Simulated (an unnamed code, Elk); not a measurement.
# Accuracy in the optics of HfS2 (model structure)

Aim: to see which settings the spectrum of HfS2 (model structure) depends on. The structure is a model built here, which may or may not match a known phase. The cell is first relaxed with the unnamed code.

Method: DFT, PBE, all-electron APW+lo, Dirac cores, scalar-relativistic bands, independent-particle optical response without local fields, in Elk 11.2.3 (patched build).

## Step 1: The starting structure

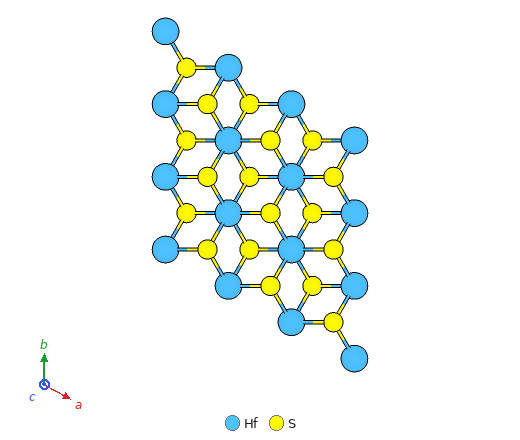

The cell as given, from above (hafnium blue, sulfur yellow). 3×3×1 cells are drawn. Some periodic images of atoms are drawn too.

The cell holds 3 atoms: 1 Hf and 2 S. Cell: a = 3.551 Å, b = 3.551 Å, c = 29.611 Å, α = 90.0°, β = 90.0°, γ = 120.0°. All Ti replaced by Hf in a single layer of TiS2. Vacuum lies along c. The height across the vacuum is the one that the program set for its solve, not the one typed.

## Step 2: Relaxation

The structure was built or cut out here, so it is relaxed before any spectrum is computed.

This step: DFT, PBE, plane-wave PAW, default files, scalar-relativistic, relaxation (unnamed code).

Contents of input.yaml:

```yaml
crystal:
  lattice:
    - [3.5507349665, 2.9e-09, 0.0]
    - [-1.7753674857, 3.0750266816, 0.0]
    - [0.0, 0.0, 18.80316428]
  atoms:
    - { symbol: Hf, position: [0.0, 0.0, 0.50009571] }
    - { symbol: S, position: [0.6666666667, 0.3333333333, 0.57725939] }
    - { symbol: S, position: [0.3333333333, 0.6666666667, 0.42274061] }
  periodic: [true, true, false]
kpoints:
  mp_grid: { grid: [7, 7, 1] }
scf:
  occupations: { method: fermi_dirac, width: 0.05 }
hamiltonian:
  xc: pbe
output:
  forces: true
  stress: true
relax:
  f_tol: 0.02
  max_steps: 50
  cell: {}
```

Command:

```
> dft run input.yaml --threads 2 --pin off --max-ram 5120MiB --backend cpu --events-out ev --progress --plain --runs-dir out
```

Numbers of over 12 decimals in the logs are rounded to 6 here.

Log:

```text
[...]
F+E_penalty+E_count = -17530.20165794 eV   max|allowed force component| = 1.401e-3 eV/Å   (the final SCF, on the basis selected at the relaxed cell)
  cell:  # Å, volume = 342.4050 Å³
    - [3.654088, 2.9478870404420775e-9, 0]
    - [-1.827044, 3.164533, 0]
    - [0, 0, 29.610884]
  atoms:
    - { symbol: Hf, position: [0, 0, 0.317524] }
    - { symbol: S, position: [0.666667, 0.333333, 0.366327] }
    - { symbol: S, position: [0.333333, 0.666667, 0.268723] }
[key lines of the parts left out:]
SCF converged after 8 iterations
Free energy (F): -17530.201658 eV
Fermi energy:    -5.764047 eV
P = ½ c Tr σ = -0.0220 N/m
```

Elapsed: 12 s, on 2 threads of Intel Xeon Platinum 8488C (Sapphire Rapids), shared host; peak memory 0.53 GiB.

With the open boundary the program solves in a cell lengthened to 29.6 Å along the normal; volumes below are of that cell.

Relaxation path:

| step | energy less that of the first step (eV) | largest force component (eV/Å) | volume (Å³) |
| --- | --- | --- | --- |
| 1 | 0.0000 | 0.5134 | 323.31 |
| 2 | -0.0711 | 0.2264 | 341.24 |
| 3 | -0.0729 | 0.1215 | 345.13 |
| 4 | -0.0754 | 0.0011 | 342.40 |
| 5* | -0.0760 | 0.0014 | 342.40 |

Relaxation steps marked * repeat the geometry before them on a plane-wave basis chosen anew for their cell, so energy and pressure can jump there.

Forces are held to the 6 operations that the run works with; a distortion that breaks them can't arise in this run.

| cell as run | before | after | change |
| --- | --- | --- | --- |
| a (Å) | 3.551 | 3.654 | +2.9 % |
| b (Å) | 3.551 | 3.654 | +2.9 % |

The relaxed structure:

```
Hf S
1.0
     3.65409    0.00000    0.00000
    -1.82704    3.16453    0.00000
     0.00000    0.00000   29.61088
Hf S
1 2
Cartesian
  0.0000 0.0000 9.4022
  1.8270 1.0548 10.8473
  0.0000 2.1097 7.9571
```

The relaxation ends with a largest force component of 0.0014 eV/Å.

## Step 3: Ground state

First the ground state: is it a metal or has it a gap?

This step: DFT, PBE, all-electron APW+lo, Dirac cores, scalar-relativistic bands, ground state (Elk 11.2.3 (patched build)).

The cell differs from the one that the last finished run ended in (c 29.611 → 18.803 Å).

Contents of elk.in:

```
tasks
  0
  120

xctype
  20

nempty
  11

lorbcnd
  .true.

rgkmax
  7.0

swidth
  0.0018375

maxscl
  100

epsengy
  1e-05

sppath
  './'

avec
  6.905226089871 0.000000005522 0.000000000000
  -3.452613049718 5.980101209943 0.000000000000
  0.000000000000 0.000000000000 35.532830765546

atoms
  2
  'Hf.in'
  1
  0.000000000000 1.000000000000 0.500000000000   0.000 0.000 0.000
  'S.in'
  2
  0.666666666667 0.333333333333 0.576852924400   0.000 0.000 0.000
  0.333333333333 0.666666666667 0.423147075600   0.000 0.000 0.000

ngridk
  10 10 1

vkloff
  0.5000 0.5000 0.0000
```

Command:

```
> OMP_NUM_THREADS=2 elk
```

Log:

```text
┌─────────────────────────┐
│ Elk code version 11.2.3 │
└─────────────────────────┘

All units are atomic (Hartree, Bohr, etc.)

┌─────────────────────────────────────────────────┐
│ Ground-state run starting from atomic densities │
└─────────────────────────────────────────────────┘

Lattice vectors :
   6.905226090      0.5522000000E-08   0.000000000
  -3.452613050       5.980101210       0.000000000
   0.000000000       0.000000000       35.53283077

Reciprocal lattice vectors :
  0.9099173905      0.5253410513      -0.000000000
[...]
muffin-tins (core leakage)
  species : 1 (Hf)
[...]
species : 2 (S)
   atom 1                    :    14.29257347     (  0.1338595043E-03)
   atom 2                    :    14.29257347     (  0.1338595043E-03)
 total in muffin-tins        :    98.64415231
 total calculated charge     :    103.9969406
 total charge                :    104.0000000
 error                       :   0.3059403727E-02

┌──────────────────────────────┐
│ Self-consistent loop stopped │
└──────────────────────────────┘

Warning : core states of species 2 leak from the muffin-tin :   0.1338595043E-03

Wrote STATE.OUT
[key lines of the parts left out:]
total energy                :     -15896.396410224
```

Hardware: 2 threads.

Read-outs, printed or worked out from the files:

- total energy: -15896 Ha
- Fermi energy: -2.412 eV
- DOS at the Fermi level: 1.68e-6 states/eV/cell
- gap on the k-mesh: 1.406 eV
- direct gap on the mesh: 2.183 eV

There is a gap, 1.41 eV on this mesh (points off the mesh can give less), so no carriers' term is needed.

## Step 4: Independent particles

The spectrum is a sum over vertical transitions between filled and empty bands at the fixed density, so many empty bands are needed.

This step: DFT, PBE, all-electron APW+lo, Dirac cores, scalar-relativistic bands, independent-particle optical response without local fields (Elk 11.2.3 (patched build)).

elk.in, as its differences from that of step 3:

```diff
@@ -1,4 +1,7 @@
 tasks
-  0
-  120
+  121
+
+optcomp
+  1 1
+  3 3
 
@@ -17,9 +20,7 @@
 swidth
-  0.0018375
+  0.0055124
 
-maxscl
-  100
-
-epsengy
-  1e-05
+wplot
+  400 100 0
+  0.0 0.55124
```

Command:

```
> OMP_NUM_THREADS=2 elk
```

Log:

```text
┌─────────────────────────────────┐
│ Elk code version 11.2.3 started │
└─────────────────────────────────┘

Info(readinput): the functional depends on the density's gradient
 muffin-tin radial points multiplied by    2.00000
 (not where nrmtscf is given)

┌────────────────────┐
│ Current task : 121 │
└────────────────────┘
Info(checkmt): changed muffin-tin radius of species 1 (Hf) from   2.8000 to   2.6781
Info(checkmt): changed muffin-tin radius of species 2 (S) from   2.2000 to   2.1042

Info(findsymcrys): atomic basis shift (lattice) :
   0.000000000       0.000000000      0.5000000000
See GEOMETRY.OUT for new atomic positions

Info(dielectric):
 dielectric tensor written to EPSILON_ij.OUT
 optical conductivity written to SIGMA_ij.OUT
 for components
  i = 1, j = 1
  i = 3, j = 3

┌──────────────────┐
│ Elk code stopped │
└──────────────────┘
```

Hardware: 2 threads.

Read-outs, printed or worked out from the files:

- static polarisability along x: 4.412 Å

The absorbance of the free sheet, E ∥ x has structure finer than the step of the table below, so its rows give means over 1 eV, whole bins alone (the curve runs from 0 to 15.0 eV). Peaks (eV: height): 2.7: 17.0, 6.3: 16.2, 8.8: 11.1.

Sum at mesh points, not converged in k; values under the direct gap are tails of Lorentzian lines. Table of absorbance of the free sheet, E ∥ x by photon energy; means over each step:

| photon energy (eV) | absorbance of the free sheet, E ∥ x (%) |
| --- | --- |
| 1 | 0.125 |
| 2 | 3.43 |
| 3 | 9.56 |
| 4 | 4.42 |
| 5 | 8.70 |
| 6 | 14.3 |
| 7 | 12.9 |
| 8 | 10.0 |
| 9 | 9.69 |
| 10 | 9.61 |
| 11 | 6.61 |
| 12 | 6.82 |
| 13 | 7.06 |
| 14 | 6.44 |

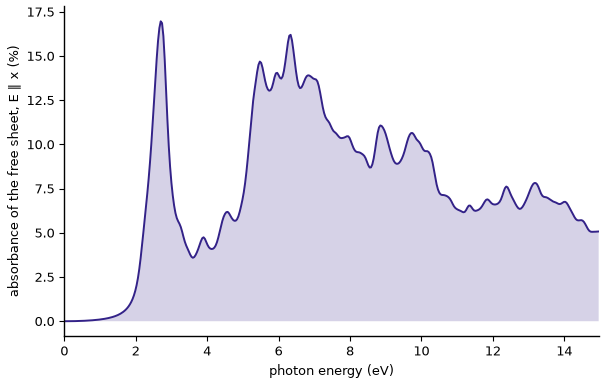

Absorbance of the free sheet, E ∥ x against photon energy.

## Step 5: RPA with local fields

The induced potential is part of this response.

This step: DFT, PBE, all-electron APW+lo, Dirac cores, scalar-relativistic bands, RPA, optical limit (Elk 11.2.3 (patched build)).

elk.in, as its differences from that of step 4:

```diff
@@ -1,3 +1,9 @@
 tasks
-  121
+  320
+
+fxctype
+  1
+
+gmaxrf
+  2
```

Command:

```
> OMP_NUM_THREADS=2 elk
```

Log:

```text

```

The run was cut off at its time limit.

## Step 6: Scissors of 0.5 eV

The gap is opened by hand; the transitions move up and the static response falls.

This step: DFT, PBE, all-electron APW+lo, Dirac cores, scalar-relativistic bands, independent-particle optical response without local fields (Elk 11.2.3 (patched build)).

elk.in, as its differences from that of step 5:

```diff
@@ -1,9 +1,3 @@
 tasks
-  320
-
-fxctype
-  1
-
-gmaxrf
-  2
+  121
 
@@ -32,2 +26,5 @@
 
+scissor
+  0.018375
+
 sppath
```

Command:

```
> OMP_NUM_THREADS=2 elk
```

Log:

```text
┌─────────────────────────────────┐
│ Elk code version 11.2.3 started │
└─────────────────────────────────┘

Info(readinput): the functional depends on the density's gradient
 muffin-tin radial points multiplied by    2.00000
 (not where nrmtscf is given)

┌────────────────────┐
│ Current task : 121 │
└────────────────────┘
Info(checkmt): changed muffin-tin radius of species 1 (Hf) from   2.8000 to   2.6781
Info(checkmt): changed muffin-tin radius of species 2 (S) from   2.2000 to   2.1042

Info(findsymcrys): atomic basis shift (lattice) :
   0.000000000       0.000000000      0.5000000000
See GEOMETRY.OUT for new atomic positions

Info(dielectric):
 dielectric tensor written to EPSILON_ij.OUT
 optical conductivity written to SIGMA_ij.OUT
 for components
  i = 1, j = 1
  i = 3, j = 3

┌──────────────────┐
│ Elk code stopped │
└──────────────────┘
```

Read-outs, printed or worked out from the files:

- static polarisability along x: 3.901 Å

The absorbance of the free sheet has structure finer than the step of the table below, so its rows give means over 0.5 eV, whole bins alone (the curve runs from 0 to 15.0 eV). Peaks (eV: height): base run 2.70: 17.0, 6.34: 16.2, 8.85: 11.1; scissors of 0.5 eV 3.23: 19.4, 6.83: 17.3, 9.38: 11.6.

The runs together. Absorbance of the free sheet against photon energy; means over each step:

| photon energy (eV) | base run (%) | scissors of 0.5 eV (%) |
| --- | --- | --- |
| 0.5 | 0.0219 | 0.0131 |
| 1.0 | 0.104 | 0.0575 |
| 1.5 | 0.383 | 0.171 |
| 2.0 | 2.33 | 0.521 |
| 2.5 | 11.9 | 2.88 |
| 3.0 | 9.18 | 13.9 |
| 3.5 | 4.16 | 10.5 |
| 4.0 | 4.35 | 4.74 |
| 4.5 | 5.62 | 4.88 |
| 5.0 | 7.59 | 6.21 |
| 5.5 | 13.7 | 8.29 |
| 6.0 | 13.9 | 14.7 |
| 6.5 | 14.5 | 14.9 |
| 7.0 | 13.5 | 15.4 |
| 7.5 | 11.0 | 14.3 |
| 8.0 | 10.1 | 11.6 |
| 8.5 | 9.25 | 10.7 |
| 9.0 | 10.3 | 9.74 |
| 9.5 | 9.63 | 10.8 |
| 10.0 | 9.96 | 10.1 |
| 10.5 | 7.72 | 10.4 |
| 11.0 | 6.44 | 8.06 |
| 11.5 | 6.40 | 6.72 |
| 12.0 | 6.74 | 6.66 |
| 12.5 | 7.05 | 7.00 |
| 13.0 | 7.15 | 7.31 |
| 13.5 | 7.04 | 7.41 |
| 14.0 | 6.57 | 7.28 |
| 14.5 | 5.57 | 6.79 |

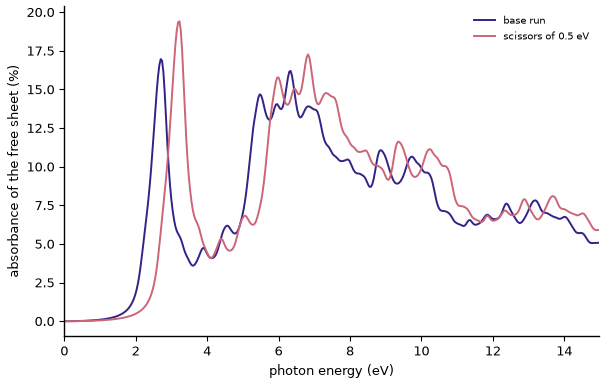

Absorbance of the free sheet, plotted against photon energy.

The static polarisability goes from 4.41 to 3.90 Å.

## Step 7: Loss at larger momentum

At finite momentum transfer the loss function −Im 1/ε shows plasmons and single-particle transitions.

This step: DFT, PBE, all-electron APW+lo, Dirac cores, scalar-relativistic bands, RPA, finite momentum transfer (Elk 11.2.3 (patched build)).

elk.in, as its differences from that of step 6:

```diff
@@ -1,7 +1,12 @@
 tasks
-  121
+  320
 
-optcomp
-  1 1
-  3 3
+fxctype
+  1
+
+gmaxrf
+  2
+
+vecql
+  1.000000000000 0.000000000000 0.000000000000
 
@@ -24,6 +29,3 @@
   400 100 0
-  0.0 0.55124
-
-scissor
-  0.018375
+  0.0 1.46997
```

Command:

```
> OMP_NUM_THREADS=2 elk
```

Log:

```text

```

The run was cut off at its time limit.

## Step 8: Summary of results

| Item | Value |
| --- | --- |
| static polarisability along x | 4.41 Å |

What this shows: The static polarisability moves in “scissors of 0.5 eV” (-12 %). On the mesh the gap is 1.41 eV and the least direct gap 2.18 eV, so on this mesh the band edges lie at different points. Excitons and phonon-assisted transitions are missing, and so are local fields; PBE gaps are as a rule too small, which pulls the onset down and the polarisability up. Spin-orbit coupling is left out although heavy atoms are present. In the base run the cell is 18.8 Å high, and the in-plane polarisability is (ε − 1) times that height over 4π; a run in another cell uses its own height. The mesh misses the corner K of the hexagonal zone, so gaps read from it can be too wide where band edges lie there. In the base run the sum runs over mesh points 0.20 Å⁻¹ apart with no interpolation, so peaks are partly noise of the mesh and static values carry its error. The mesh is shifted off Γ, so gaps read from it can miss the band edges. Besides steps told in other documents, this task had 4 steps that ran out of time; those not told in a step above aren't shown.

[Machine, clock and banner lines and Python warnings are left out of the logs.]

[Logs are printed without paths, hosts, clocks, repeated set-up lines and the standing remarks that a program may print on its own settings, such as how far it seeks lower states.]

[Hosts, paths, dates, database ids (printed as entryN), source tags and the programs' standing remarks are cut or masked in the printed files.]
